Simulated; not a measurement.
# Cl_N in GaN (F-43m), charge +2

One charge state (+2) of a substitutional impurity in GaN (F-43m), run in a cell of 54 host atoms with 1 N taken out and 1 Cl put in.

Method: plane-wave PAW DFT, r2SCAN and PBEsol; relaxation and single points of a defect supercell at fixed charge in a uniform background.

**1. Set-up**

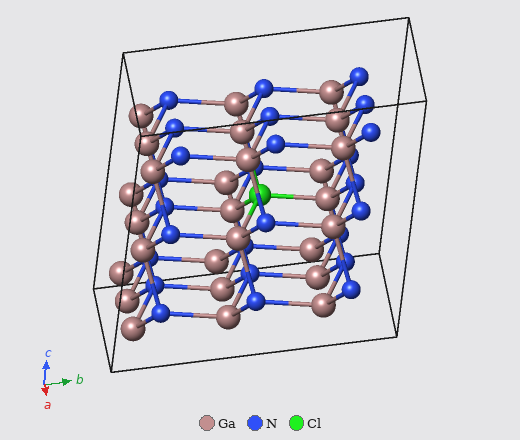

Start, viewed slightly off an axis; gallium pink, nitrogen blue, chlorine green.

The cell holds 54 atoms: 27 Ga, 26 N and 1 Cl. Its edges and angles: a = 9.542 Å, b = 9.542 Å, c = 9.542 Å, α = 60.0°, β = 60.0°, γ = 60.0°. It derives from GaN (space group F-43m). Nearest the centre at fractional (0.417, 0.417, 0.417): Cl28 at 0.00 Å, Ga45 at 1.95 Å, Ga33 at 1.95 Å, Ga29 at 1.95 Å, Ga27 at 1.95 Å, N46 at 3.18 Å, N34 at 3.18 Å, N44 at 3.18 Å. The cell carries charge +2.

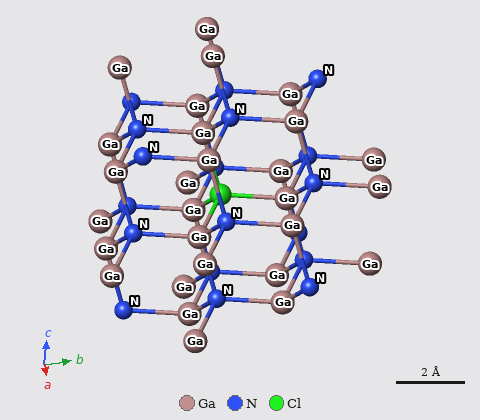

The atoms within 5 Å of the centre.

Coordinates:

```xyz
54
Lattice="0.0000 6.7473 6.7473 6.7473 0.0000 6.7473 6.7473 6.7473 0.0000" Properties=species:S:1:pos:R:3 pbc="T T T"
Ga    0.0000    0.0000    0.0000
N     1.1245    1.1245    1.1245
Ga    2.2491    2.2491    0.0000
N     3.3736    3.3736    1.1245
Ga    4.4982    4.4982    0.0000
N     5.6227    5.6227    1.1245
Ga    2.2491    0.0000    2.2491
N     3.3736    1.1245    3.3736
Ga    4.4982    2.2491    2.2491
N     5.6227    3.3736    3.3736
Ga    6.7473    4.4982    2.2491
N     7.8718    5.6227    3.3736
Ga    4.4982    0.0000    4.4982
N     5.6227    1.1245    5.6227
Ga    6.7473    2.2491    4.4982
N     7.8718    3.3736    5.6227
Ga    8.9964    4.4982    4.4982
N    10.1209    5.6227    5.6227
Ga    0.0000    2.2491    2.2491
N     1.1245    3.3736    3.3736
Ga    2.2491    4.4982    2.2491
N     3.3736    5.6227    3.3736
Ga    4.4982    6.7473    2.2491
N     5.6227    7.8718    3.3736
Ga    2.2491    2.2491    4.4982
N     3.3736    3.3736    5.6227
Ga    4.4982    4.4982    4.4982
Cl    5.6227    5.6227    5.6227
Ga    6.7473    6.7473    4.4982
N     7.8718    7.8718    5.6227
Ga    4.4982    2.2491    6.7473
N     5.6227    3.3736    7.8718
Ga    6.7473    4.4982    6.7473
N     7.8718    5.6227    7.8718
Ga    8.9964    6.7473    6.7473
N    10.1209    7.8718    7.8718
Ga    0.0000    4.4982    4.4982
N     1.1245    5.6227    5.6227
Ga    2.2491    6.7473    4.4982
N     3.3736    7.8718    5.6227
Ga    4.4982    8.9964    4.4982
N     5.6227   10.1209    5.6227
Ga    2.2491    4.4982    6.7473
N     3.3736    5.6227    7.8718
Ga    4.4982    6.7473    6.7473
N     5.6227    7.8718    7.8718
Ga    6.7473    8.9964    6.7473
N     7.8718   10.1209    7.8718
Ga    4.4982    4.4982    8.9964
N     5.6227    5.6227   10.1209
Ga    6.7473    6.7473    8.9964
N     7.8718    7.8718   10.1209
Ga    8.9964    8.9964    8.9964
N    10.1209   10.1209   10.1209
```

Screening for the image-charge correction: ε∞ = 6.00, ε0 = 10.56, computed on the host (DFPT, PBEsol, on the r2SCAN cell), and a cell off the functional's own equilibrium shifts the ionic part.

The cell's shortest repeat is 9.5 Å.

**2. Relaxing the atoms, r2SCAN**

Each atom starts 0.05 Å or so off its site in a random direction: a symmetric start keeps its symmetry, and would miss off-centre moves and Jahn–Teller distortions. Forces are taken on a 2×2×2 shifted mesh. The cell holds 2 electrons fewer than the neutral one, with a uniform background that keeps it neutral on the whole.

qp2.relax/input.yaml

```yaml
crystal:
  lattice:
    - [0.0, 6.74729083, 6.74729083]
    - [6.74729083, 0.0, 6.74729083]
    - [6.74729083, 6.74729083, 0.0]
  atoms:
    - { symbol: Ga, position: [0.0, 0.0, 0.0] }
    - { symbol: "N", position: [0.08333333, 0.08333333, 0.08333333] }
    - { symbol: Ga, position: [0.0, 0.0, 0.33333333] }
    - { symbol: "N", position: [0.08333333, 0.08333333, 0.41666667] }
    - { symbol: Ga, position: [0.0, 0.0, 0.66666667] }
    - { symbol: "N", position: [0.08333333, 0.08333333, 0.75] }
    - { symbol: Ga, position: [0.0, 0.33333333, 0.0] }
    - { symbol: "N", position: [0.08333333, 0.41666667, 0.08333333] }
    - { symbol: Ga, position: [0.0, 0.33333333, 0.33333333] }
    - { symbol: "N", position: [0.08333333, 0.41666667, 0.41666667] }
    - { symbol: Ga, position: [0.0, 0.33333333, 0.66666667] }
    - { symbol: "N", position: [0.08333333, 0.41666667, 0.75] }
    - { symbol: Ga, position: [0.0, 0.66666667, 0.0] }
    - { symbol: "N", position: [0.08333333, 0.75, 0.08333333] }
    - { symbol: Ga, position: [0.0, 0.66666667, 0.33333333] }
    - { symbol: "N", position: [0.08333333, 0.75, 0.41666667] }
    - { symbol: Ga, position: [0.0, 0.66666667, 0.66666667] }
    - { symbol: "N", position: [0.08333333, 0.75, 0.75] }
    - { symbol: Ga, position: [0.33333333, 0.0, 0.0] }
    - { symbol: "N", position: [0.41666667, 0.08333333, 0.08333333] }
    - { symbol: Ga, position: [0.33333333, 0.0, 0.33333333] }
    - { symbol: "N", position: [0.41666667, 0.08333333, 0.41666667] }
    - { symbol: Ga, position: [0.33333333, 0.0, 0.66666667] }
    - { symbol: "N", position: [0.41666667, 0.08333333, 0.75] }
    - { symbol: Ga, position: [0.33333333, 0.33333333, 0.0] }
    - { symbol: "N", position: [0.41666667, 0.41666667, 0.08333333] }
    - { symbol: Ga, position: [0.33333333, 0.33333333, 0.33333333] }
    - { symbol: Cl, position: [0.41666667, 0.41666667, 0.41666667] }
    - { symbol: Ga, position: [0.33333333, 0.33333333, 0.66666667] }
    - { symbol: "N", position: [0.41666667, 0.41666667, 0.75] }
    - { symbol: Ga, position: [0.33333333, 0.66666667, 0.0] }
    - { symbol: "N", position: [0.41666667, 0.75, 0.08333333] }
    - { symbol: Ga, position: [0.33333333, 0.66666667, 0.33333333] }
    - { symbol: "N", position: [0.41666667, 0.75, 0.41666667] }
    - { symbol: Ga, position: [0.33333333, 0.66666667, 0.66666667] }
    - { symbol: "N", position: [0.41666667, 0.75, 0.75] }
    - { symbol: Ga, position: [0.66666667, 0.0, 0.0] }
    - { symbol: "N", position: [0.75, 0.08333333, 0.08333333] }
    - { symbol: Ga, position: [0.66666667, 0.0, 0.33333333] }
    - { symbol: "N", position: [0.75, 0.08333333, 0.41666667] }
    - { symbol: Ga, position: [0.66666667, 0.0, 0.66666667] }
    - { symbol: "N", position: [0.75, 0.08333333, 0.75] }
    - { symbol: Ga, position: [0.66666667, 0.33333333, 0.0] }
    - { symbol: "N", position: [0.75, 0.41666667, 0.08333333] }
    - { symbol: Ga, position: [0.66666667, 0.33333333, 0.33333333] }
    - { symbol: "N", position: [0.75, 0.41666667, 0.41666667] }
    - { symbol: Ga, position: [0.66666667, 0.33333333, 0.66666667] }
    - { symbol: "N", position: [0.75, 0.41666667, 0.75] }
    - { symbol: Ga, position: [0.66666667, 0.66666667, 0.0] }
    - { symbol: "N", position: [0.75, 0.75, 0.08333333] }
    - { symbol: Ga, position: [0.66666667, 0.66666667, 0.33333333] }
    - { symbol: "N", position: [0.75, 0.75, 0.41666667] }
    - { symbol: Ga, position: [0.66666667, 0.66666667, 0.66666667] }
    - { symbol: "N", position: [0.75, 0.75, 0.75] }
  host:
    repeats: [3, 3, 3]
    atoms:
      - { symbol: Ga, position: [0.0, 0.0, 0.0] }
      - { symbol: "N", position: [0.25, 0.25, 0.25] }
total_charge: 2
basis:
  ecutwfc: 500
  xc_grid: 2
hamiltonian:
  xc: r2scan
  pseudopotentials: { kind: paw, paw: { folder: soft_1 } }
kpoints:
  mp_grid: { grid: [2, 2, 2], shift: [0.5, 0.5, 0.5] }
scf:
  occupations: { method: fixed }
  max_iter: 100
output:
  forces: true
  charged_corrections:
    epsilon: 6.0
    static_epsilon: 10.56
    defect_position: [0.416667, 0.416667, 0.416667]
relax:
  f_tol: 0.02
  max_steps: 80
  random_displacement: { amplitude: 0.05, seed: 5434 }
checkpoint:
  write: "../qp2.relax.run"
  compress: false
  write_wavefunctions: true
  write_every: 100000
```

On the command line:

```console
$ dft run input.yaml --threads 4 --pin off --max-ram 15073MiB --backend cpu --events-out ev --progress --plain --runs-dir out
```

Numbers of over 12 decimals in the logs are rounded to 6 here.

The log of the run:

```text
[... repeated set-up lines and file paths are left out, and long positions are rounded to six places ...]
Engine: dft, x86_64-unknown-linux-gnu
Pseudopotentials: kind: paw
Pseudopotential: Ga, paw, valence charge 13, recommended cutoff 500 eV (meta_gga), soft_1/Ga.paw
Pseudopotential: N, paw, valence charge 5, recommended cutoff 500 eV (meta_gga), soft_1/N.paw
Pseudopotential: Cl, paw, valence charge 7, recommended cutoff 500 eV (meta_gga), soft_1/Cl.paw
Functional definition: r2SCAN
  parameter k0 = 0.174
  parameter k1 = 0.065
  parameter a1 = 4.9479
  exchange = r2scan_x(k0 = k0, k1 = k1, a1 = a1)
  correlation = r2scan_c
Crystal: 54 atoms, lattice volume = 614.353 Å³
Basis set: ecut = 500 eV, 15593 PW (Γ), exchange–correlation on 144×144×144 points (8 copies of the dense FFT grid, shifted against one another)
Bands: 297, of which v1, the nominal top of the filled ones, is band 243 counted from 1 (242 counted from 0)
Symmetry: 1 space group operations
k-points: 4 of 8 (time reversal used)
Non-local potential: Ga, projectors of the file, l = 0: 2, l = 1: 2, l = 2: 3, l = 3: 1
Non-local potential: N, projectors of the file, l = 0: 2, l = 1: 2, l = 2: 1
Non-local potential: Cl, projectors of the file, l = 0: 2, l = 1: 2, l = 2: 1
PAW form: soft (Blöchl's): semilocal exchange-correlation on the pseudo side does not see the compensation charge
PAW frozen core: Ga, regenerated for the run's functional (the file was generated under x = pbe(κ = 0.804, μ = 0.219515), c = pbe(β = 0.066725))
PAW frozen core: N, regenerated for the run's functional (the file was generated under x = pbe(κ = 0.804, μ = 0.219515), c = pbe(β = 0.066725))
PAW frozen core: Cl, regenerated for the run's functional (the file was generated under x = pbe(κ = 0.804, μ = 0.219515), c = pbe(β = 0.066725))
PAW one-centre angular grid: Ga, 590 points (default); XC on 160 Gauss nodes
PAW one-centre angular grid: N, 302 points (default); XC on 160 Gauss nodes
PAW one-centre angular grid: Cl, 302 points (default); XC on 160 Gauss nodes
Initial density: superposition of atomic densities (chi_scale 0.1, normalization cell, long waves kept (reshape's long-wave potential 0.08 eV rms))
Initial wavefunctions: pseudopotential atomic-orbital guess
Functional: x = r2scan, c = r2scan; τ floored in thin density (d = 2e-4 eV/Å³)
SCF iter   1: F=—  HF=-113496.148610 eV  |F-HF|=—  |Δ(HF+E_count)|=         —  Δρ=1.31e-1  dr2=9.51e1  dr2_τ=7.86e0  ethr=3.10e-3  ⟨swp⟩=4.2  Hψ=3287  notcnv=0  defer=205
preconditioner: auto → Resta (q_TF=auto, 2.624 Å⁻¹)  ε∞=4.3  [insulator: Δε(μ)=3.515 eV  Ē_g=18.242 eV  n_scr=168 (ndim 8)  ℏωp=33.0 eV  f_vac=0.000  ε∞_Penn≈4.3]
SCF iter   2: F=—  HF=-113473.372607 eV  |F-HF|=—  |Δ(HF+E_count)|=    2.28e1  Δρ=5.59e-2  dr2=1.39e1  dr2_τ=1.21e0  ethr=3.10e-3  ⟨swp⟩=4.0  Hψ=2308  notcnv=0  defer=207
SCF iter   3: F=—  HF=-113472.551247 eV  |F-HF|=—  |Δ(HF+E_count)|=   8.21e-1  Δρ=1.91e-2  dr2=1.89e0  dr2_τ=1.23e-1  ethr=2.86e-3  ⟨swp⟩=4.0  Hψ=2314  notcnv=0  defer=204
SCF iter   4: F=—  HF=-113472.378196 eV  |F-HF|=—  |Δ(HF+E_count)|=   1.73e-1  Δρ=5.07e-3  dr2=1.00e-1  dr2_τ=4.38e-3  ethr=3.89e-4  ⟨swp⟩=4.0  Hψ=2308  notcnv=0  defer=207
SCF iter   5: F=—  HF=-113472.434332 eV  |F-HF|=—  |Δ(HF+E_count)|=   5.61e-2  Δρ=1.43e-3  dr2=1.23e-2  dr2_τ=9.07e-4  ethr=2.06e-5  ⟨swp⟩=4.0  Hψ=1983  notcnv=0  defer=208
SCF iter   6: F=—  HF=-113472.427506 eV  |F-HF|=—  |Δ(HF+E_count)|=   6.83e-3  Δρ=5.63e-4  dr2=2.24e-3  dr2_τ=1.12e-4  ethr=2.53e-6  ⟨swp⟩=2.0  Hψ=1968  notcnv=0  defer=208
SCF iter   7: F=—  HF=-113472.427139 eV  |F-HF|=—  |Δ(HF+E_count)|=   3.67e-4  Δρ=1.67e-4  dr2=1.82e-4  dr2_τ=2.20e-5  ethr=4.60e-7  ⟨swp⟩=3.0  Hψ=2170  notcnv=0  defer=208
SCF iter   8: F=—  HF=-113472.427165 eV  |F-HF|=—  |Δ(HF+E_count)|=   2.68e-5  Δρ=6.29e-5  dr2=2.03e-5  dr2_τ=2.80e-6  ethr=3.75e-8  ⟨swp⟩=2.0  Hψ=1956  notcnv=0  defer=208
SCF iter   9: F=-113472.427172 eV  HF=-113472.427174 eV  |F-HF|=2.05e-6  |Δ(HF+E_count)|=   8.71e-6  Δρ=2.55e-5  dr2=4.81e-6  dr2_τ=3.23e-7  ethr=2.06e-9  ⟨swp⟩=4.0  Hψ=4097  notcnv=0
SCF 1 converged in 9 iterations: F = -113472.427172 eV  dr2 = 4.81e-6
  greatest PAW one-centre occupation: 0.994 electrons in one spin orbital (limit 2), on the Ga atom at site 28 (counted from 0), in its partial waves of l = 2
relax step   1: F+E_penalty+E_count = -113472.42717210 eV  Δ(F+E_penalty+E_count) = +0.000e0 eV  max|allowed force component| = 8.137e0 eV/Å  Δτ_max = 0.0000 Å  (9 SCF iters, dr2 threshold 1.00e-5 eV, accepted)
[... the SCF cycles and remarks between the steps are left out from here to the last step ...]
relax step   2: F+E_penalty+E_count = -113479.01202484 eV  Δ(F+E_penalty+E_count) = -6.585e0 eV  max|allowed force component| = 3.362e0 eV/Å  Δτ_max = 0.1975 Å  (7 SCF iters, dr2 threshold 1.00e-4 eV, accepted)
relax step   3: F+E_penalty+E_count = -113481.22328090 eV  Δ(F+E_penalty+E_count) = -2.211e0 eV  max|allowed force component| = 8.104e-1 eV/Å  Δτ_max = 0.1602 Å  (7 SCF iters, dr2 threshold 1.00e-4 eV, accepted)
relax step   4: F+E_penalty+E_count = -113481.35691329 eV  Δ(F+E_penalty+E_count) = -1.336e-1 eV  max|allowed force component| = 8.295e-2 eV/Å  Δτ_max = 0.0712 Å  (6 SCF iters, dr2 threshold 4.10e-5 eV, accepted)
relax step   5: F+E_penalty+E_count = -113481.35902943 eV  Δ(F+E_penalty+E_count) = -2.116e-3 eV  max|allowed force component| = 1.919e-3 eV/Å  Δτ_max = 0.0088 Å  (6 SCF iters, dr2 threshold 4.30e-7 eV, accepted)
iter 1 solved again at ethr=2.41e-11 eV; its pass at ethr=3.10e-3 eV (dr2=1.17e-7 eV) is discarded
SCF iter   1: F=—  HF=-113481.359029 eV  |F-HF|=—  |Δ(HF+E_count)|=         —  Δρ=4.22e-6  dr2=1.17e-7  dr2_τ=9.90e-9  ethr=2.41e-11  ⟨swp⟩=1.0  Hψ=3004  notcnv=0  defer=193
SCF iter   2: F=-113481.359029 eV  HF=-113481.359029 eV  |F-HF|=1.44e-8  |Δ(HF+E_count)|=   2.55e-8  Δρ=2.47e-6  dr2=4.31e-8  dr2_τ=1.48e-9  ethr=2.06e-11  ⟨swp⟩=2.0  Hψ=3750  notcnv=0
SCF 6 converged in 2 iterations: F = -113481.359029 eV  dr2 = 4.31e-8
relax step   6: F+E_penalty+E_count = -113481.35902948 eV  Δ(F+E_penalty+E_count) = -4.975e-8 eV  max|allowed force component| = 1.924e-3 eV/Å  Δτ_max = 0.0000 Å  (2 SCF iters, accepted)
NSCF: frozen V_eff on 4 k-points
the band table was solved once a step of the walk had ended and its energy, with any forces and stress, was formed, with the checks that follow a solve (4630 applications of the Hamiltonian). They found nothing against the state; [...]
iter 1 solved again at ethr=8.88e-12 eV; its pass at ethr=3.10e-3 eV (dr2=4.31e-8 eV) is discarded
SCF iter   1: F=—  HF=-113481.359029 eV  |F-HF|=—  |Δ(HF+E_count)|=         —  Δρ=2.47e-6  dr2=4.31e-8  dr2_τ=1.48e-9  ethr=8.88e-12  ⟨swp⟩=1.0  Hψ=3304  notcnv=0
SCF iter   2: F=-113481.359029 eV  HF=-113481.359029 eV  |F-HF|=5.30e-9  |Δ(HF+E_count)|=   1.56e-8  Δρ=1.70e-6  dr2=2.02e-8  dr2_τ=3.52e-10  ethr=8.87e-12  ⟨swp⟩=3.0  Hψ=3097  notcnv=0
SCF 7 converged in 2 iterations: F = -113481.359029 eV  dr2 = 2.02e-8
NSCF: frozen V_eff on 4 k-points
the band table was solved once a step of the walk had ended and its energy, with any forces and stress, was formed, with the checks that follow a solve (3599 applications of the Hamiltonian). They found nothing against the state; [...]
SCF converged after 2 iterations
Free energy (F): -113481.359029 eV
Harris-Foulkes:  -113481.359029 eV  (|F-HF|=5.30e-9)
Internal energy: -113481.359029 eV  (E = F + TS)
E sigma→0 (E₀):  -113481.359029 eV
Fermi energy:    9.544921 eV
--- Per-component energies (eV) ---
  E_band       = -341.478802
  E_kinetic    = 6506.717105
  E_local      = -38337.790917  (includes V_loc(G=0)·N_el)
  E_nonlocal   = -1439.743282
  E_hartree    = 24353.889919
  E_xc         = -3160.088884
  E_vxc        = -3806.186252  (∫ρ·V_xc dr)
  E_paw        = -58349.839301  (= ΣΔE_a)
  E_vpaw       = -12178.545792  (= ΣTr[D̂ρ^β])
  E_aug_tail   = 0.000567  (compensation charges beyond the density's cutoff)
  E_vtau       = 206.290586  (kinetic-family band-sum trace: ∫τ·v_τ [+ j·A + Jᵃ·Aᵃ] dr)
  E_ewald      = -43035.966380
  E_core_change = -18.537856  (= ΣΔE_core)
  E_smearing   = -0.000000  (= −TS)
  E_closure    = -0.000000  (closes the sum)
  E_deformation_potential = 36.532268  (in the stress; not in F)
  Σ components = -113481.359029   (vs F -113481.359029, Δ=0.00e0)
--- Forces (eV/Å), atoms counted from 1 ---
  atom   1  Ga    -0.00000238     0.00052931    -0.00026621
  atom   2  N     -0.00019392    -0.00071262    -0.00012296
  [... 24 atoms left out ...]
  atom  27  Ga    -0.00051595    -0.00041790    -0.00025402
  atom  28  Cl    -0.00200144    -0.00120879    -0.00193123
  atom  29  Ga     0.00023184     0.00016087    -0.00067658
  atom  30  N      0.00001274     0.00024615     0.00009639
  [... 2 atoms left out ...]
  atom  33  Ga    -0.00012820    -0.00106736     0.00059013
  atom  34  N      0.00009314     0.00012515     0.00030009
  [... 5 atoms left out ...]
  atom  40  N      0.00048521    -0.00049912     0.00096099
  [... 3 atoms left out ...]
  atom  44  N      0.00072224     0.00061028    -0.00114601
  atom  45  Ga    -0.00089934     0.00007918     0.00058199
  atom  46  N      0.00043469     0.00072866    -0.00016820
  [... 8 atoms left out ...]
  max |Σ_I F_I| component: 4.27e-3 eV/Å
--- Charged-cell corrections in eV (Makov–Payne, q = +2.000 e, ε = 10.560) ---
  F (periodic)     = -113481.359029  (uncorrected; the corrections below are reported, never added to it)
  E_corr1          = +0.926584  (monopole, q²α_M/2εL)
  F Makov-Payne    = -113480.432446  (F + E_corr1; no measured alignment; for a localised charge, not one spread in a band: unchecked)
  no potential alignment in this run, which stands beside a crystal: run the host's input off dft write-host-input, and read the two finished runs by dft place-levels (neither reads a slab, a wire or a sheet, whose cell leaves a vacuum)
--- Band table (eV) ---
  k-point 0: bands = ["-8.8845", "-7.1171", "-6.7365", "-6.6180", [... 289 left out ...] "18.9627", "19.1365", "19.2629", "20.0612"]
  k-point 1: bands = ["-8.8818", "-6.9694", "-6.8352", "-6.7159", [... 289 left out ...] "18.7038", "18.7621", "19.1495", "19.5214"]
  [... further k-points left out ...]
--- Relaxed structure (6 steps of the walk, 6 accepted, 0 SCFs on fresh bases) ---
  F+E_penalty+E_count = -113481.35902948 eV   max|allowed force component| = 1.924e-3 eV/Å
  atoms:
    - { symbol: Ga, position: [-0.000471, 0.000156, 4.0241132183126e-5] }
    - { symbol: N, position: [0.083187, 0.083810, 0.083708] }
    [... 24 atoms left out ...]
    - { symbol: Ga, position: [0.317139, 0.317754, 0.317627] }
    - { symbol: Cl, position: [0.416495, 0.417132, 0.416997] }
    - { symbol: Ga, position: [0.317145, 0.317745, 0.715155] }
    - { symbol: N, position: [0.417538, 0.418156, 0.751576] }
    [... 2 atoms left out ...]
    - { symbol: Ga, position: [0.317134, 0.715280, 0.317631] }
    - { symbol: N, position: [0.417532, 0.751699, 0.418039] }
    [... 5 atoms left out ...]
    - { symbol: N, position: [0.751063, 0.080529, 0.418030] }
    [... 3 atoms left out ...]
    - { symbol: N, position: [0.751073, 0.418143, 0.080411] }
    - { symbol: Ga, position: [0.714650, 0.317751, 0.317638] }
    - { symbol: N, position: [0.751070, 0.418154, 0.418040] }
    [... 8 atoms left out ...]
```

The job ended after 6.5 min (4 threads of Intel Xeon Platinum 8259CL at 2.50GHz (Skylake/Cascade Lake), shared host; peak memory 5.3 GiB; 24 min of CPU time).

Relaxation path:

```tsv
step	energy less that of the first step (eV)	largest force component (eV/Å)
1	0.0000	8.1375
2	-6.5849	3.3625
3	-8.7961	0.8104
4	-8.9297	0.0830
5	-8.9319	0.0019
6	-8.9319	0.0019
```

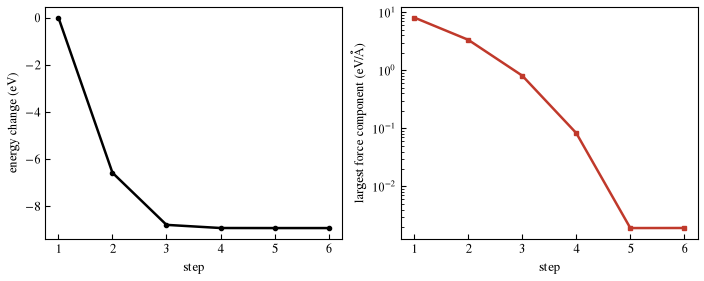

Energy and largest force along the relaxation.

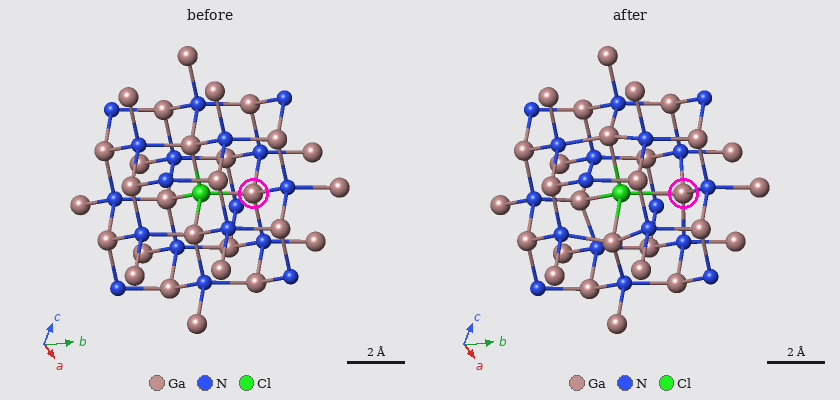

Before and after: the atoms that start within 5 Å of the centre. Ga33, which moves most, is ringed if it is among them.

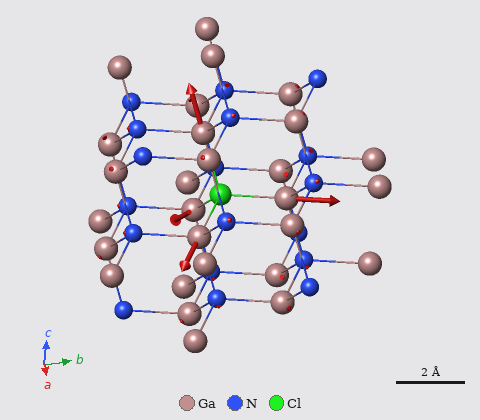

Displacements in the relaxation from the typed sites near the centre, exaggerated, the mean shift taken out; the longest in the cell stands for 0.38 Å.

The atoms that moved most (Å, from the sites as typed, ahead of the random displacement, the mean shift of all atoms taken out):

```tsv
atom	dx	dy	dz	length
Ga33	0.217	-0.217	0.217	0.375
Ga29	0.217	0.217	-0.216	0.375
Ga45	-0.216	0.217	0.217	0.375
Ga27	-0.217	-0.217	-0.216	0.375
N34	0.015	0.014	0.015	0.026
N30	0.015	0.015	0.014	0.026
N26	-0.015	-0.015	0.014	0.026
N46	0.014	0.015	0.015	0.026
```

The largest force component ends at 0.0019 eV/Å, within the tolerance of 0.02 eV/Å. The energy fell by 8.93 eV, counted from the randomly displaced start.

Neighbours of Cl28 at the end:

```tsv
atom	distance (Å)
Ga27	2.323
Ga33	2.323
Ga45	2.323
Ga29	2.323
N10	3.202
N26	3.202
N16	3.202
N22	3.202
N12	3.202
N32	3.202
N44	3.202
N40	3.202
N24	3.202
N34	3.202
N46	3.202
N30	3.202
```

(Continued in part 2 of 2.)

[Logs are printed without paths, hosts, clocks, repeated set-up lines and the standing remarks that a program may print on its own settings, such as how far it seeks lower states.]

[Hosts, paths, dates, database ids (printed as entryN), source tags and the programs' standing remarks are cut or masked in the printed files.]

[A defect's name tells the site on which it was built; relaxed atoms can leave that site.]

[For some hosts the program warned that the k-mesh of the response run may be too coarse for force constants and the static dielectric constant; such warnings are not shown here.]
